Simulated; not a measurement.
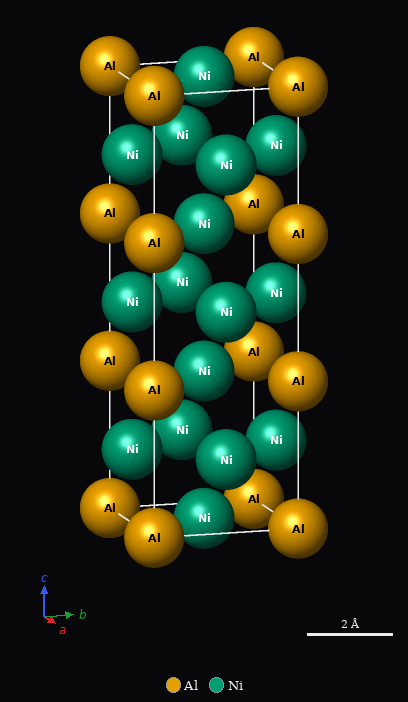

Figure 1. The structure (spheres-only view of the cell of the calculation, seen slightly off an axis). An atom can appear more than once, as a periodic image.

# AlNi$_{3}$: single-point calculation

AlNi$_{3}$ (Pm-3m, 12 atoms in the cell), computed with DFT, PBE, plane waves, PAW, spin-polarised.

The structure derives from a Materials Project entry.

The input:
```yaml
crystal:
  lattice:
    - [0.0, -3.5666788189, 0.0]
    - [0.0, 0.0, -3.5666788189]
    - [10.7000364566, 0.0, 0.0]
  atoms:
    - { symbol: Al, position: [0.0, 0.0, 0.0] }
    - { symbol: Al, position: [0.0, 0.0, 0.3333333333] }
    - { symbol: Al, position: [0.0, 0.0, 0.6666666667] }
    - { symbol: Ni, position: [0.5, 0.5, 0.3333333333], spin: 0.3 }
    - { symbol: Ni, position: [0.5, 0.5, 0.6666666667], spin: 0.3 }
    - { symbol: Ni, position: [0.5, 0.5, 0.0], spin: 0.3 }
    - { symbol: Ni, position: [0.0, 0.5, 0.1666666667], spin: 0.3 }
    - { symbol: Ni, position: [0.0, 0.5, 0.5], spin: 0.3 }
    - { symbol: Ni, position: [0.0, 0.5, 0.8333333333], spin: 0.3 }
    - { symbol: Ni, position: [0.5, 0.0, 0.1666666667], spin: 0.3 }
    - { symbol: Ni, position: [0.5, 0.0, 0.5], spin: 0.3 }
    - { symbol: Ni, position: [0.5, 0.0, 0.8333333333], spin: 0.3 }
basis:
  ecutwfc: 420
  precision: f64
kpoints:
  mp_grid: { grid: [13, 13, 5] }
hamiltonian:
  xc: pbe
scf:
  occupations: { method: gaussian, width: 0.15 }
  eigensolver: { kind: davidson }
output:
  forces: true
  eigenvalues: true
  stress: true
magnetization:
  spin_polarized: true
```

Hardware: 2 threads of Intel Xeon (Granite Rapids), 192 GiB of memory available, shared host.

Launched with:
```bash
dft run input.yaml --threads 2 --pin off --max-ram 5120MiB --backend cpu --events-out ev --progress --plain --runs-dir out
```

What the program printed:
```
Engine: dft, x86_64-unknown-linux-gnu
Pseudopotentials: kind: paw
Pseudopotential: Al, paw, valence charge 3, recommended cutoff 420 eV (normal), Al.paw
Pseudopotential: Ni, paw, valence charge 18, recommended cutoff 420 eV (normal), Ni.paw
Functional definition: PBE
  parameter kappa = 0.804
  parameter beta = 0.06672455060314922
  exchange = pbe_x(kappa = kappa, mu = beta*pi^2/3)
  correlation = pbe_c(beta = beta)
Crystal: 12 atoms, lattice volume = 136.117 Å³
Basis set: ecut = 420 eV, 2631 PW (Γ), exchange–correlation on 48×48×144 points (8 copies of the dense FFT grid, shifted against one another)
Bands: 105, of which v1, the nominal top of the filled ones, is band 86 counted from 1 (85 counted from 0)
Symmetry: 48 space group operations
Space group: Pm-3m (ITA 221), of the structure as read, at distance tolerance 5.1e-5 Å
Magnetic group: BNS 221.92 (UNI 1594), of the structure as read, at distance tolerance 5.1e-5 Å
k-points: 84 of 845
Non-local potential: Al, projectors of the file, l = 0: 2, l = 1: 2, l = 2: 1
Non-local potential: Ni, projectors of the file, l = 0: 3, l = 1: 2, l = 2: 3, l = 3: 1
PAW form: soft (Blöchl's): semilocal exchange-correlation on the pseudo side does not see the compensation charge
PAW one-centre angular grid: Al, 110 points (default); XC on 64 Gauss nodes
PAW one-centre angular grid: Ni, 590 points (default); XC on 64 Gauss nodes
Initial density: superposition of atomic densities (chi_scale 0.1, normalization cell)
Starting moments: Σ|m| = 2.7 μB on 9 of 12 sites
Initial wavefunctions: pseudopotential atomic-orbital guess
Functional: x = pbe(κ = 0.804, μ = 0.2195149727645171), c = pbe(β = 0.06672455060314922)
iter 1 solved again at ethr=3.07e-3 eV; its pass at ethr=1.00e-1 eV (dr2=5.26e0 eV) is discarded
SCF iter   1: F=—  HF=-54166.253684 eV  |F-HF|=—  |Δ(HF+E_count)|=         —  Δρ=4.09e-2 (↑4.00e-2 ↓4.09e-2)  dr2=4.67e0  dr2_m=4.35e-2  M=1.989 μB ∫|m|=2.354 μB  β_m=0.30  ethr=3.07e-3  ⟨swp⟩=3.2  Hψ=87280  notcnv=0
Mixer restart at iter 1: flushing history
preconditioner: auto → Kerker (q_TF=auto, 2.834 Å⁻¹)  [metal: Δε(μ)=0.002 eV  Ē_g=6.926 eV  σ=0.150 eV  W_gap=0.01  n_scr=56 (ndim 8)  ℏωp=31.7 eV  f_vac=0.000  D(μ)=11.99/eV (n_scr^D=160)]
spin=Collinear: Kerker preconditioning applied to the charge; magnetization (m = ρ↑ − ρ↓) channel mixes plain (no charge-response kernel on spin).
SCF iter   2: F=—  HF=-54165.807542 eV  |F-HF|=—  |Δ(HF+E_count)|=   4.46e-1  Δρ=2.19e-2 (↑2.19e-2 ↓1.88e-2)  dr2=1.18e0  dr2_m=7.69e-2  M=2.474 μB ∫|m|=2.858 μB  β_m=0.29  ethr=2.73e-3  ⟨swp⟩=3.0  Hψ=39021  notcnv=0
SCF iter   3: F=—  HF=-54168.633122 eV  |F-HF|=—  |Δ(HF+E_count)|=    2.83e0  Δρ=1.94e-2 (↑1.94e-2 ↓1.59e-2)  dr2=1.19e0  dr2_m=4.71e-2  M=2.446 μB ∫|m|=2.860 μB  β_m=0.40  ethr=6.88e-4  ⟨swp⟩=2.1  Hψ=35299  notcnv=0  defer=4
SCF iter   4: F=—  HF=-54172.779131 eV  |F-HF|=—  |Δ(HF+E_count)|=    4.15e0  Δρ=1.79e-2 (↑1.79e-2 ↓1.63e-2)  dr2=1.45e0  dr2_m=8.42e-3  M=2.289 μB ∫|m|=2.756 μB  β_m=0.43  ethr=6.88e-4  ⟨swp⟩=3.0  Hψ=35784  notcnv=0  defer=12
SCF iter   5: F=—  HF=-54174.495340 eV  |F-HF|=—  |Δ(HF+E_count)|=    1.72e0  Δρ=7.25e-3 (↑5.10e-3 ↓7.25e-3)  dr2=2.05e-1  dr2_m=1.46e-2  M=2.220 μB ∫|m|=2.708 μB  β_m=0.63  ethr=6.88e-4  ⟨swp⟩=4.1  Hψ=45610  notcnv=0  defer=8
SCF iter   6: F=—  HF=-54175.221370 eV  |F-HF|=—  |Δ(HF+E_count)|=   7.26e-1  Δρ=3.59e-3 (↑3.59e-3 ↓2.89e-3)  dr2=3.95e-2  dr2_m=4.03e-4  M=2.033 μB ∫|m|=2.573 μB  β_m=0.81  ethr=1.20e-4  ⟨swp⟩=4.1  Hψ=52051  notcnv=0  defer=3
SCF iter   7: F=—  HF=-54175.222076 eV  |F-HF|=—  |Δ(HF+E_count)|=   7.06e-4  Δρ=1.91e-3 (↑1.91e-3 ↓1.55e-3)  dr2=1.17e-2  dr2_m=5.04e-5  M=2.069 μB ∫|m|=2.612 μB  β_m=0.90  ethr=2.31e-5  ⟨swp⟩=3.8  Hψ=39820  notcnv=0
SCF iter   8: F=—  HF=-54175.228447 eV  |F-HF|=—  |Δ(HF+E_count)|=   6.37e-3  Δρ=1.53e-3 (↑1.53e-3 ↓1.47e-3)  dr2=8.19e-3  dr2_m=1.85e-5  M=2.080 μB ∫|m|=2.626 μB  β_m=0.65  ethr=6.82e-6  ⟨swp⟩=3.1  Hψ=34799  notcnv=0
SCF iter   9: F=—  HF=-54175.227096 eV  |F-HF|=—  |Δ(HF+E_count)|=   1.35e-3  Δρ=8.34e-4 (↑8.34e-4 ↓4.63e-4)  dr2=1.72e-3  dr2_m=5.45e-5  M=2.075 μB ∫|m|=2.621 μB  β_m=0.70  ethr=4.79e-6  ⟨swp⟩=3.0  Hψ=32848  notcnv=0
SCF iter  10: F=—  HF=-54175.229200 eV  |F-HF|=—  |Δ(HF+E_count)|=   2.10e-3  Δρ=3.45e-4 (↑2.53e-4 ↓3.45e-4)  dr2=3.06e-4  dr2_m=2.90e-6  M=2.082 μB ∫|m|=2.627 μB  β_m=0.67  ethr=1.01e-6  ⟨swp⟩=4.0  Hψ=46702  notcnv=0
iter 11 solved again at ethr=8.37e-9 eV; its pass at ethr=1.79e-7 eV (dr2=1.43e-5 eV) is discarded
SCF iter  11: F=—  HF=-54175.229264 eV  |F-HF|=—  |Δ(HF+E_count)|=   6.44e-5  Δρ=7.57e-5 (↑5.17e-5 ↓7.57e-5)  dr2=1.35e-5  dr2_m=2.89e-7  M=2.081 μB ∫|m|=2.626 μB  β_m=0.83  ethr=8.37e-9  ⟨swp⟩=4.0  Hψ=74473  notcnv=0
SCF iter  12: F=—  HF=-54175.229313 eV  |F-HF|=—  |Δ(HF+E_count)|=   4.84e-5  Δρ=2.45e-5 (↑1.34e-5 ↓2.45e-5)  dr2=1.23e-6  dr2_m=4.61e-8  M=2.081 μB ∫|m|=2.626 μB  β_m=0.71  ethr=7.87e-9  ⟨swp⟩=3.0  Hψ=34050  notcnv=0
SCF iter  13: F=—  HF=-54175.229313 eV  |F-HF|=—  |Δ(HF+E_count)|=   1.75e-7  Δρ=1.69e-5 (↑8.16e-6 ↓1.69e-5)  dr2=6.22e-7  dr2_m=2.90e-8  M=2.081 μB ∫|m|=2.626 μB  β_m=0.85  ethr=7.21e-10  ⟨swp⟩=4.0  Hψ=39407  notcnv=0
SCF iter  14: F=—  HF=-54175.229313 eV  |F-HF|=—  |Δ(HF+E_count)|=   2.58e-7  Δρ=9.50e-6 (↑5.00e-6 ↓9.50e-6)  dr2=2.42e-7  dr2_m=6.80e-9  M=2.080 μB ∫|m|=2.626 μB  β_m=0.91  ethr=3.64e-10  ⟨swp⟩=2.8  Hψ=32839  notcnv=0
SCF iter  15: F=—  HF=-54175.229313 eV  |F-HF|=—  |Δ(HF+E_count)|=   6.46e-8  Δρ=3.14e-6 (↑1.48e-6 ↓3.14e-6)  dr2=1.74e-8  dr2_m=1.22e-9  M=2.080 μB ∫|m|=2.625 μB  β_m=0.84  ethr=1.42e-10  ⟨swp⟩=3.8  Hψ=38856  notcnv=0
SCF iter  16: F=-54175.229313 eV  HF=-54175.229313 eV  |F-HF|=5.04e-8  |Δ(HF+E_count)|=   2.35e-9  Δρ=4.25e-6 (↑2.90e-6 ↓4.25e-6)  dr2=5.39e-8  dr2_m=6.49e-10  M=2.080 μB ∫|m|=2.626 μB  ethr=1.02e-11  ⟨swp⟩=3.3  Hψ=41028  notcnv=0
SCF 1 converged in 16 iterations: F = -54175.229313 eV  dr2 = 5.39e-8
  Residual-converged pass: ⟨swp⟩=2.0  Hψ=26770  notcnv=0  max |occ|·‖R‖ = 6.6e-6 eV (tolerance 6.7e-6 eV)  dr2=5.48e-8  dr2_m=6.52e-10  dr2_onsite=9.94e-9  max |Δocc| = 1.5e-9
  greatest PAW one-centre occupation: 1.001 electrons in one spin orbital (limit 2), on the Ni atom at site 5 (counted from 0), in its partial waves of l = 1
```

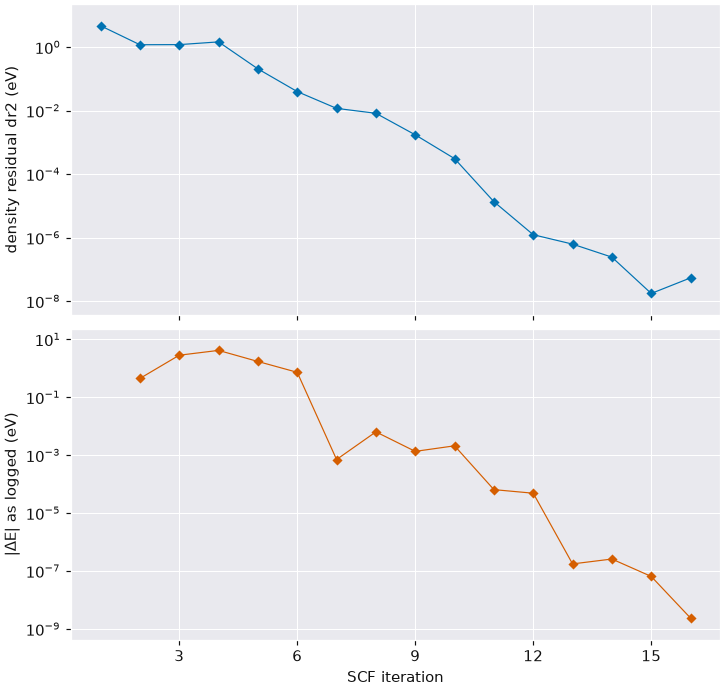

Figure 2. Convergence of the self-consistent field: density residual dr2 and size of the energy change against the SCF iteration. The residual comes down, with one marked jump up, by a factor of about 3, at step 16.

```
the search or the solves at the SCF's close seem to have found levels that the self-consistency loop had missed (the run counts 2). By its estimate they hold under 1e-12 electrons; where the run keeps them, the occupations were computed again with them
SCF converged after 16 iterations
Magnetization: 2.0804 μB (86.5402 up, 84.4598 down)
Absolute magnetization: 2.6271 μB (∫|ρ↑−ρ↓|, with the PAW one-centre terms)
Spin contamination: 0.0456 ħ² per cell (⟨S²⟩ above its minimum at these occupations)
Per-site moments (μB) at R_I (Å): [(-0.016328461762131232, 1.0403343963980678), (-0.016328461762131246, 1.0403343963980678), (-0.016328461762131218, 1.0403343963980678), (0.2579944362349286, 1.0403343963980678), (0.2579944362349286, 1.0403343963980678), (0.2579944362349286, 1.0403343963980678), (0.2577663336383378, 1.0403343963980678), (0.2577663336383378, 1.0403343963980678), (0.2577663336383378, 1.0403343963980678), (0.25776633363833745, 1.0403343963980678), (0.25776633363833745, 1.0403343963980678), (0.25776633363833745, 1.0403343963980678)]
Free energy (F): -54175.229313 eV
Harris-Foulkes:  -54175.229313 eV  (|F-HF|=5.04e-8)
Internal energy: -54175.112235 eV  (E = F + TS)
E sigma→0 (E₀):  -54175.170774 eV
Entropy (-TS):   -0.117078 eV (-9.756 meV/atom)
Fermi energy:    15.737041 eV
--- Per-component energies (eV) ---
  E_band       = -2815.017609
  E_kinetic    = 2628.684955
  E_local      = -36104.331254  (includes V_loc(G=0)·N_el)
  E_nonlocal   = 5753.701682
  E_hartree    = 15370.497245
  E_xc         = -888.922251
  E_vxc        = -1079.639732  (∫ρ·V_xc dr)
  E_paw        = -16077.995992  (= ΣΔE_a)
  E_vpaw       = -4754.445570  (= ΣTr[D̂ρ^β])
  E_aug_tail   = 0.004226  (compensation charges beyond the density's cutoff)
  E_ewald      = -24856.750846
  E_smearing   = -0.117078  (= −TS)
  E_closure    = -0.000000  (closes the sum)
  Σ components = -54175.229313   (vs F -54175.229313, Δ=0.00e0)
--- Forces (eV/Å), atoms counted from 1 ---
  atom   1  Al     0.00000000     0.00000000     0.00000000
  atom   2  Al     0.00000000     0.00000000     0.00000000
  atom   3  Al    -0.00000000     0.00000000     0.00000000
  atom   4  Ni     0.00000000     0.00000000     0.00000000
  atom   5  Ni     0.00000000    -0.00000000    -0.00000000
  atom   6  Ni     0.00000000     0.00000000     0.00000000
  atom   7  Ni    -0.00000000     0.00000000    -0.00000000
  atom   8  Ni     0.00000000     0.00000000     0.00000000
  atom   9  Ni     0.00000000     0.00000000     0.00000000
  atom  10  Ni    -0.00000000     0.00000000    -0.00000000
  atom  11  Ni     0.00000000     0.00000000     0.00000000
  atom  12  Ni     0.00000000     0.00000000     0.00000000
  max |Σ_I F_I| component: 2.00e-26 eV/Å
--- Stress (GPa, compression-positive) ---
        0.022672      -0.000000      -0.000000
       -0.000000       0.021108       0.000000
        0.000000      -0.000000       0.021108
  P = ⅓ Tr σ = 0.0216 GPa (0.216 kbar)
--- Band table (eV; the first three rows and the last of 168) ---
  k-point 0 ↑: bands = ["-87.3827", "-87.3768", "-87.3768", "-87.3605", "-87.3605", "-87.3546", "-87.3546", "-87.3546", "-87.3546", "-47.8273", "-47.8273", "-47.8273", "-47.8109", "-47.8109", "-47.8109", "-47.8109", "-47.7974", "-47.7974", "-47.7608", "-47.7608", "-47.7608", "-47.7608", "-47.7561", "-47.7561", "-47.7552", "-47.7552", "-47.7551", "-47.7290", "-47.7290", "-47.7078", "-47.7078", "-47.7078", "-47.7078", "-47.6970", "-47.6970", "-47.6969", "5.7618", "7.0728", "7.0728", "10.4734", "10.4734", "11.4276", "12.0580", "12.0580", "12.0999", "12.1000", "12.4514", "12.4514", "12.4514", "12.6352", "12.6352", "12.6352", "12.6352", "12.7060", "12.7060", "12.8225", "12.8225", "13.8353", "13.8353", "13.8353", "13.8353", "14.0932", "14.0932", "14.2328", "14.2328", "14.3678", "14.3678", "14.3678", "14.6887", "14.6887", "14.6887", "14.6887", "14.8282", "14.8282", "14.9757", "14.9757", "15.1809", "15.1810", "15.2346", "15.2346", "15.4806", "15.6580", "15.6580", "15.6580", "15.6588", "15.6588", "16.5558", "16.5559", "16.5559", "19.1715", "19.1715", "19.1715", "19.1715", "22.1517", "22.1517", "22.2153", "22.2154", "22.9312", "23.0250", "23.0250", "23.6065", "23.6065", "23.6065", "23.6065", "25.1821"]
  k-point 1 ↑: bands = ["-87.3825", "-87.3787", "-87.3749", "-87.3624", "-87.3586", "-87.3549", "-87.3546", "-87.3546", "-87.3546", "-47.8265", "-47.8265", "-47.8259", "-47.8159", "-47.8159", "-47.8074", "-47.8064", "-47.8064", "-47.7866", "-47.7629", "-47.7629", "-47.7588", "-47.7588", "-47.7562", "-47.7558", "-47.7554", "-47.7554", "-47.7552", "-47.7403", "-47.7184", "-47.7101", "-47.7101", "-47.7049", "-47.7049", "-47.6984", "-47.6976", "-47.6976", "5.8160", "6.6124", "7.6087", "9.8011", "11.0519", "11.4449", "11.9310", "12.0670", "12.1343", "12.1811", "12.4603", "12.4603", "12.4641", "12.5792", "12.5792", "12.5973", "12.6300", "12.6849", "12.6849", "12.7724", "13.0319", "13.7289", "13.7289", "13.9723", "13.9723", "14.0227", "14.0974", "14.1746", "14.3367", "14.3367", "14.3541", "14.4895", "14.5866", "14.5866", "14.6786", "14.8224", "14.8356", "14.8356", "15.0180", "15.1162", "15.1500", "15.1817", "15.2356", "15.2469", "15.4609", "15.5126", "15.5126", "15.6580", "15.6586", "15.6590", "16.3209", "16.7718", "16.7718", "18.4575", "18.4575", "19.9457", "19.9457", "22.1337", "22.1716", "22.2125", "22.4104", "22.6104", "22.6104", "22.8735", "23.1103", "23.1995", "24.6501", "24.6501", "24.7342"]
  k-point 2 ↑: bands = ["-87.3817", "-87.3804", "-87.3735", "-87.3638", "-87.3570", "-87.3557", "-87.3546", "-87.3546", "-87.3546", "-47.8242", "-47.8242", "-47.8221", "-47.8205", "-47.8205", "-47.8158", "-47.8037", "-47.8037", "-47.7773", "-47.7644", "-47.7644", "-47.7571", "-47.7571", "-47.7564", "-47.7560", "-47.7560", "-47.7555", "-47.7553", "-47.7498", "-47.7114", "-47.7114", "-47.7094", "-47.7026", "-47.7019", "-47.7019", "-47.6993", "-47.6993", "5.9777", "6.2447", "8.1483", "9.1765", "11.4110", "11.4781", "11.8767", "11.9696", "12.2347", "12.2561", "12.3937", "12.4863", "12.4863", "12.5009", "12.5273", "12.5273", "12.5583", "12.7152", "12.7152", "12.8121", "13.1669", "13.6702", "13.6702", "13.9807", "14.0462", "14.1186", "14.1186", "14.2483", "14.2483", "14.2518", "14.3140", "14.5336", "14.5336", "14.5893", "14.7171", "14.8236", "15.0258", "15.0258", "15.0472", "15.1760", "15.1827", "15.2374", "15.2587", "15.2587", "15.2998", "15.3155", "15.4031", "15.6582", "15.6584", "15.6591", "15.7926", "17.2351", "17.2351", "17.8084", "17.8084", "20.7769", "20.7769", "21.6677", "21.6677", "22.1230", "22.1898", "22.2038", "22.6258", "22.7487", "23.3487", "23.8567", "24.4335", "24.9764", "25.7274"]
  k-point 83 ↓: bands = ["-87.0399", "-87.0398", "-87.0387", "-87.0384", "-87.0384", "-87.0384", "-87.0381", "-87.0371", "-87.0370", "-47.5288", "-47.5287", "-47.5287", "-47.5285", "-47.5284", "-47.5064", "-47.5057", "-47.4965", "-47.4957", "-47.4931", "-47.4640", "-47.4533", "-47.4508", "-47.4506", "-47.4412", "-47.4409", "-47.4189", "-47.4189", "-47.4189", "-47.4187", "-47.4186", "-47.3689", "-47.3579", "-47.3306", "-47.3305", "-47.3305", "-47.3302", "9.9746", "10.0253", "10.1456", "10.9956", "11.0004", "11.1271", "11.1864", "11.8673", "11.9791", "11.9911", "12.3149", "12.3929", "12.8619", "12.9826", "13.3845", "13.4115", "13.4166", "13.4542", "13.5429", "13.5697", "13.5729", "13.5736", "13.7332", "13.9760", "13.9766", "13.9835", "14.0075", "14.0165", "14.0222", "14.0502", "14.3101", "14.4404", "14.6094", "14.6222", "14.6304", "14.7029", "14.7076", "14.7531", "14.7683", "14.8073", "14.8869", "14.8894", "14.9451", "14.9539", "14.9555", "15.2395", "15.2822", "15.3724", "15.4394", "15.5138", "15.8559", "15.8912", "15.8932", "16.6107", "16.7104", "16.7468", "16.8510", "19.2561", "19.9125", "19.9214", "20.1602", "20.8155", "21.6347", "21.7181", "21.8054", "22.5920", "22.7113", "23.2652", "24.4392"]
```

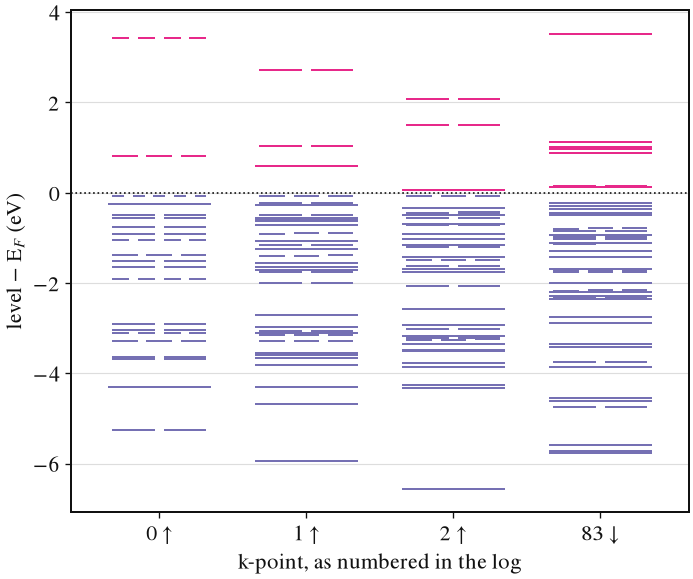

Figure 3. Kohn–Sham levels near the Fermi level (dotted) at the few k-points that the log prints; levels within 0.02 eV of each other stand side by side. The system is metallic on the full mesh.

Summary:

| quantity | value |
| --- | --- |
| outcome | converged |
| space group (tolerance 0.01 Å) | Pm-3m (221) |
| electrons treated | 171 |
| free energy | −54175.2293 eV |
| Fermi energy | 15.737 eV |
| gap on the k-point mesh | none (metallic) |
| net moment of the cell | 2.08 μB |
| integrated absolute moment | 2.63 μB |
| pressure | 0.02 GPa |
| largest force (length of the vector) | under 0.001 eV/Å |
| wall time | 1.8 min (CPU time 3.5 min) |
| peak memory | 1.5 GiB |

Notes:

Settings chosen away from the usual ones: scf.eigensolver.kind set to davidson; basis.precision set to f64.
